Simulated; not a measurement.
# H4O3STi: a spread of methods and bases

How do the results and run time of H4O3STi respond when the settings are drawn wide?

Computed with an electronic-structure code, Gaussian basis. Level: the settings change from run to run.

## (1) The relaxed structure

An earlier PBE0-D4 in a triple-zeta def2 set relaxation fixed the geometry.

SMILES `[OH][Ti]([OH])([OH])[SH]`, 9 atoms, charge 0, spin multiplicity 1.

Atoms are counted from 1 here; the program's logs count them from 0.

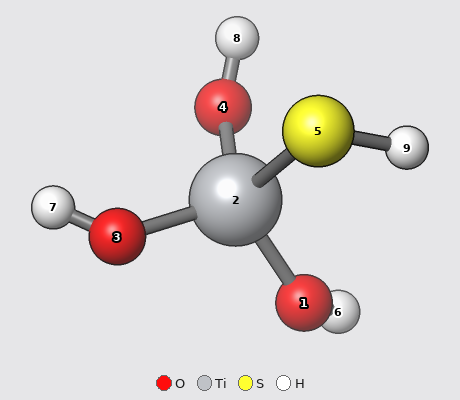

The geometry (oxygen red, titanium light grey, sulfur yellow, hydrogen white); atoms are numbered from 1 in the order of the file.

As a file:

```xyz
9

O    -0.2031    1.3083   -1.2665
Ti    0.2434    0.0481   -0.0725
O     2.0108   -0.2172   -0.0194
O    -0.6207   -1.4702   -0.4355
S    -0.3571    0.7356    2.0515
H    -0.8608    1.3097   -1.9633
H     2.5360   -1.0169    0.0332
H    -1.1814   -2.0671    0.0601
H    -1.4786    1.3234    1.5952
```

## (2) r2SCAN0/cc-pVTZ-DK

This run has charge +1, multiplicity 2, D4 dispersion.

Input file in.yaml:

```yaml
crystal:
  periodic: [false, false, false]
  atoms:
    - {symbol: O, position_ang: [-0.203133, 1.308294, -1.266506]}
    - {symbol: Ti, position_ang: [0.243366, 0.048114, -0.072466]}
    - {symbol: O, position_ang: [2.010755, -0.217242, -0.019445]}
    - {symbol: O, position_ang: [-0.620655, -1.470172, -0.435471]}
    - {symbol: S, position_ang: [-0.357128, 0.735583, 2.051531]}
    - {symbol: H, position_ang: [-0.860828, 1.309663, -1.963298]}
    - {symbol: H, position_ang: [2.536010, -1.016881, 0.033194]}
    - {symbol: H, position_ang: [-1.181373, -2.067095, 0.060146]}
    - {symbol: H, position_ang: [-1.478614, 1.323434, 1.595215]}
basis:
  gaussian: {orbitals: cc-pVTZ-DK}
total_charge: 1
magnetization: {spin_polarized: true, initial_magnetization: 1}
hamiltonian: {xc: {name: r2SCAN0}, dispersion: d4}
```

The run is started by

```console
$ dft run in.yaml --threads 4 --pin off --events-out ev --progress --plain --max-ram 10444MiB
```

The program printed:

```text
Functional definition: r2SCAN0
  name "r2SCAN0"
  cite "Bursch, Neugebauer, Ehlert & Grimme, J. Chem. Phys. 156, 134105 (2022) doi:10.1063/5.0086040"
  cite "Furness, Kaplan, Ning, Perdew & Sun, J. Phys. Chem. Lett. 11, 8208 (2020) doi:10.1021/acs.jpclett.0c02405"
  cite "Furness, Kaplan, Ning, Perdew & Sun, J. Phys. Chem. Lett. 11, 9248 (2020) doi:10.1021/acs.jpclett.0c03077"
  parent r2scan
  parameter a = 0.25
  parameter k0 = 0.174
  parameter k1 = 0.065
  parameter a1 = 4.9479
  exchange = (1 - a)*r2scan_x(k0 = k0, k1 = k1, a1 = a1) + a*exact_x
  correlation = r2scan_c
1603 factors; their error is unknown
mean field evaluation 1: about -40277.4064 eV, gradient 8.7e1 eV
mean field evaluation 2: about -39951.2248 eV, gradient 3.1e2 eV
mean field evaluation 4: about -40299.4013 eV, gradient 2.8e1 eV
mean field evaluation 8: about -40302.4790 eV, gradient 3.8e-1 eV
mean field evaluation 16: about -40302.6564 eV, gradient 5.1e-3 eV
mean field evaluation 32: about -40302.6564 eV, gradient 4.8e-5 eV
mean field -40302.65644754 eV, -1481.0953063255 hartree, gradient 4.7e-5 eV, S^2 0.759311; 2 other end points of the search recorded, 0 dependent functions left out
reference -40302.65647188 eV, -1481.0953072197 hartree; 33, 32 occupied and 215, 216 virtual orbitals, 1603 factors
Total energy: -40302.71279130 eV, -1481.0973769204 hartree
Relativity: scalar
```

Run time: 24 s. Hardware: 4 threads of Arm Neoverse V1, shared host; peak memory 1.1 GiB.

⟨S²⟩ 0.759.

## (3) CAM-B3LYP/pcseg-2

Set apart from the defaults: atoms shaken by 0.03 Å, D3(BJ) with three-body dispersion.

Input file in.yaml:

```yaml
crystal:
  periodic: [false, false, false]
  atoms:
    - {symbol: O, position_ang: [-0.183887, 1.290801, -1.260044]}
    - {symbol: Ti, position_ang: [0.252905, 0.042520, -0.081674]}
    - {symbol: O, position_ang: [2.013017, -0.207758, -0.052357]}
    - {symbol: O, position_ang: [-0.606280, -1.465829, -0.445245]}
    - {symbol: S, position_ang: [-0.366726, 0.721488, 2.013942]}
    - {symbol: H, position_ang: [-0.876286, 1.293617, -1.960769]}
    - {symbol: H, position_ang: [2.530514, -1.029378, 0.063227]}
    - {symbol: H, position_ang: [-1.233299, -2.061948, 0.060490]}
    - {symbol: H, position_ang: [-1.544542, 1.366826, 1.569479]}
basis:
  gaussian: {orbitals: pcseg-2}
hamiltonian: {xc: {name: CAM-B3LYP}, dispersion: d3bjatm}
```

Same command.

The program printed (excerpt; [...] marks lines left out):

```text
Functional definition: CAM-B3LYP
  name "CAM-B3LYP"
  cite "Yanai, Tew & Handy, Chem. Phys. Lett. 393, 51 (2004) doi:10.1016/j.cplett.2004.06.011"
  cite "Iikura, Tsuneda, Yanai & Hirao, J. Chem. Phys. 115, 3540 (2001) doi:10.1063/1.1383587"
  cite "Becke, Phys. Rev. A 38, 3098 (1988) doi:10.1103/PhysRevA.38.3098"
  cite "Lee, Yang & Parr, Phys. Rev. B 37, 785 (1988) doi:10.1103/PhysRevB.37.785"
  cite "Vosko, Wilk & Nusair, Can. J. Phys. 58, 1200 (1980) doi:10.1139/p80-159"
[...]
  # Exact exchange under (alpha + beta erf(omega r))/r, Becke's under what is left of 1/r.
[...]
1416 factors; their error is unknown
288 factors; integrals over basis functions are off by at most 3.3e-5 eV
[...]
mean field -40165.57618485 eV, -1476.0576995879 hartree, gradient 7.8e-5 eV, S^2 0.000000; 0 other end points of the search recorded, 0 dependent functions left out
reference -40165.57632116 eV, -1476.0577045970 hartree; 33, 33 occupied and 203, 203 virtual orbitals, 1416 factors
Total energy: -40165.75870197 eV, -1476.0644069685 hartree
```

It took 5.5 s on 4 threads of Arm Neoverse V1, shared host; peak memory 0.58 GiB.

## (4) RPA/def2-SVPD

Input file in.yaml:

```yaml
crystal:
  periodic: [false, false, false]
  atoms:
    - {symbol: O, position_ang: [-0.203133, 1.308294, -1.266506]}
    - {symbol: Ti, position_ang: [0.243366, 0.048114, -0.072466]}
    - {symbol: O, position_ang: [2.010755, -0.217242, -0.019445]}
    - {symbol: O, position_ang: [-0.620655, -1.470172, -0.435471]}
    - {symbol: S, position_ang: [-0.357128, 0.735583, 2.051531]}
    - {symbol: H, position_ang: [-0.860828, 1.309663, -1.963298]}
    - {symbol: H, position_ang: [2.536010, -1.016881, 0.033194]}
    - {symbol: H, position_ang: [-1.181373, -2.067095, 0.060146]}
    - {symbol: H, position_ang: [-1.478614, 1.323434, 1.595215]}
basis:
  gaussian: {orbitals: def2-SVPD}
hamiltonian: {xc: {name: HF}}
correlation: {method: rpa}
```

Same command.

The program printed:

```text
Functional definition: HF
  name "HF"
  cite "Fock, Z. Phys. 61, 126 (1930) doi:10.1007/BF01340294"
  parent pbe
  exchange = exact_x
  correlation = 0
1584 factors; integrals over basis functions are off by at most 1.0e-3 eV
mean field evaluation 1: about -40061.9873 eV, gradient 7.4e1 eV
mean field evaluation 2: about -40062.1998 eV, gradient 7.4e1 eV
mean field evaluation 4: about -40072.7032 eV, gradient 8.6e0 eV
mean field evaluation 8: about -40072.9434 eV, gradient 8.0e-1 eV
mean field -40072.94784744 eV, -1472.6536709739 hartree, gradient 6.4e-6 eV, S^2 0.000000; 0 other end points of the search recorded, 0 dependent functions left out
13 core orbitals not correlated: weight in the atoms' cores, before any rotation towards them, 1.000 or more for the frozen orbitals, at most 0.000 for the correlated occupied ones
reference -40072.94784744 eV, -1472.6536709739 hartree; 20, 20 occupied and 129, 129 virtual orbitals, 1584 factors
Total energy: -40103.94556658 eV, -1473.7928161413 hartree
```

Wall time 3 s (4 threads of Arm Neoverse V1, shared host); peak memory 0.46 GiB.

## (5) wB97X-V/aug-cc-pVDZ

This run has charge +1, multiplicity 2, a point charge of 0.50 e beside it, relativity set to none, high accuracy.

Edit in.yaml of step 4 so:

```diff
@@ -13,4 +13,7 @@
 basis:
-  gaussian: {orbitals: def2-SVPD}
-hamiltonian: {xc: {name: HF}}
-correlation: {method: rpa}
+  gaussian: {orbitals: aug-cc-pVDZ, point_charges: [{charge: 0.50, position_ang: [5.578, 0.184, 0.518]}]}
+total_charge: 1
+magnetization: {spin_polarized: true, initial_magnetization: 1}
+hamiltonian: {xc: {name: wB97X-V}, pseudopotentials: {relativity: none}}
+accuracy: high
+output: {forces: true}
```

The command is unchanged.

The program printed (excerpt; [...] marks lines left out):

```text
Functional definition: wB97X-V
  name "wB97X-V"
  cite "Mardirossian & Head-Gordon, Phys. Chem. Chem. Phys. 16, 9904 (2014) doi:10.1039/C3CP54374A"
  cite "Becke, J. Chem. Phys. 107, 8554 (1997) doi:10.1063/1.475007"
  cite "Vydrov & Van Voorhis, J. Chem. Phys. 133, 244103 (2010) doi:10.1063/1.3521275"
[...]
      + integral(e_c_pw_opposite_spin*poly(b97_u_opposite, cos0, cos1)) + vv10(b, c)
3812 factors; integrals over basis functions are off by at most 3.7e-9 eV
773 factors; integrals over basis functions are off by at most 2.0e-9 eV
[...]
mean field -40146.31981929 eV, -1475.3500412061 hartree, gradient 6.6e-8 eV, S^2 0.754215; 2 other end points of the search recorded, 0 dependent functions left out
[...]
reference -40146.31981856 eV, -1475.3500411793 hartree; 33, 32 occupied and 158, 159 virtual orbitals, 3812 factors
Total energy: -40146.31981856 eV, -1475.3500411793 hartree
Atom 0 at    -0.203133     1.308294    -1.266506 Å, force     0.657787    -0.683549     1.445921 eV/Å
Atom 1 at     0.243366     0.048114    -0.072466 Å, force     0.565389    -1.306918    -4.044054 eV/Å
Atom 2 at     2.010755    -0.217242    -0.019445 Å, force    -0.580946     0.599085     0.247890 eV/Å
Atom 3 at    -0.620655    -1.470172    -0.435471 Å, force     0.613271     1.533857     0.769366 eV/Å
Atom 4 at    -0.357128     0.735583     2.051531 Å, force    -0.237944     0.490003     2.178512 eV/Å
Atom 5 at    -0.860828     1.309663    -1.963298 Å, force    -0.361404     0.089784    -0.456828 eV/Å
Atom 6 at     2.536010    -1.016881     0.033194 Å, force     0.075903    -0.436324    -0.048436 eV/Å
Atom 7 at    -1.181373    -2.067095     0.060146 Å, force    -0.349702    -0.652610    -0.033376 eV/Å
Atom 8 at    -1.478614     1.323434     1.595215 Å, force    -0.549420     0.300081    -0.047807 eV/Å
Dipole moment:    -0.797904    -0.113319     0.605897 e Å
```

Wall time 2.5 min (4 threads of Arm Neoverse V1, shared host); peak memory 2.5 GiB.

Largest force 4.287 eV/Å, ⟨S²⟩ 0.754.

## (6) PBE0/cc-pVTZ

Edit in.yaml of step 5 so:

```diff
@@ -13,7 +13,3 @@
 basis:
-  gaussian: {orbitals: aug-cc-pVDZ, point_charges: [{charge: 0.50, position_ang: [5.578, 0.184, 0.518]}]}
-total_charge: 1
-magnetization: {spin_polarized: true, initial_magnetization: 1}
-hamiltonian: {xc: {name: wB97X-V}, pseudopotentials: {relativity: none}}
-accuracy: high
-output: {forces: true}
+  gaussian: {orbitals: cc-pVTZ}
+hamiltonian: {xc: {name: PBE0}}
```

Launched as before.

The program printed:

```text
Functional definition: PBE0
  name "PBE0"
  cite "Adamo & Barone, J. Chem. Phys. 110, 6158 (1999) doi:10.1063/1.478522"
  cite "Perdew, Burke & Ernzerhof, Phys. Rev. Lett. 77, 3865 (1996) doi:10.1103/PhysRevLett.77.3865"
  parent pbe
  parameter a = 0.25
  parameter kappa = 0.804
  parameter beta = 0.06672455060314922
  exchange = (1 - a)*pbe_x(kappa = kappa, mu = beta*pi^2/3) + a*exact_x
  correlation = pbe_c(beta = beta)
1614 factors; their error is unknown
mean field evaluation 1: about -40135.3263 eV, gradient 9.7e1 eV
mean field evaluation 2: about -39932.9779 eV, gradient 4.0e2 eV
mean field evaluation 4: about -40147.3474 eV, gradient 3.8e1 eV
mean field evaluation 8: about -40150.1361 eV, gradient 2.5e-1 eV
mean field evaluation 16: about -40150.2880 eV, gradient 1.1e-3 eV
mean field -40150.28800526 eV, -1475.4958693506 hartree, gradient 3.4e-5 eV, S^2 0.000000; 0 other end points of the search recorded, 0 dependent functions left out
reference -40150.28806531 eV, -1475.4958715576 hartree; 33, 33 occupied and 215, 215 virtual orbitals, 1614 factors
Total energy: -40150.28806531 eV, -1475.4958715576 hartree
```

Run time: 4.3 s. Hardware: 4 threads of Arm Neoverse V1, shared host; peak memory 0.59 GiB.

(Continued in part 2 of 2.)
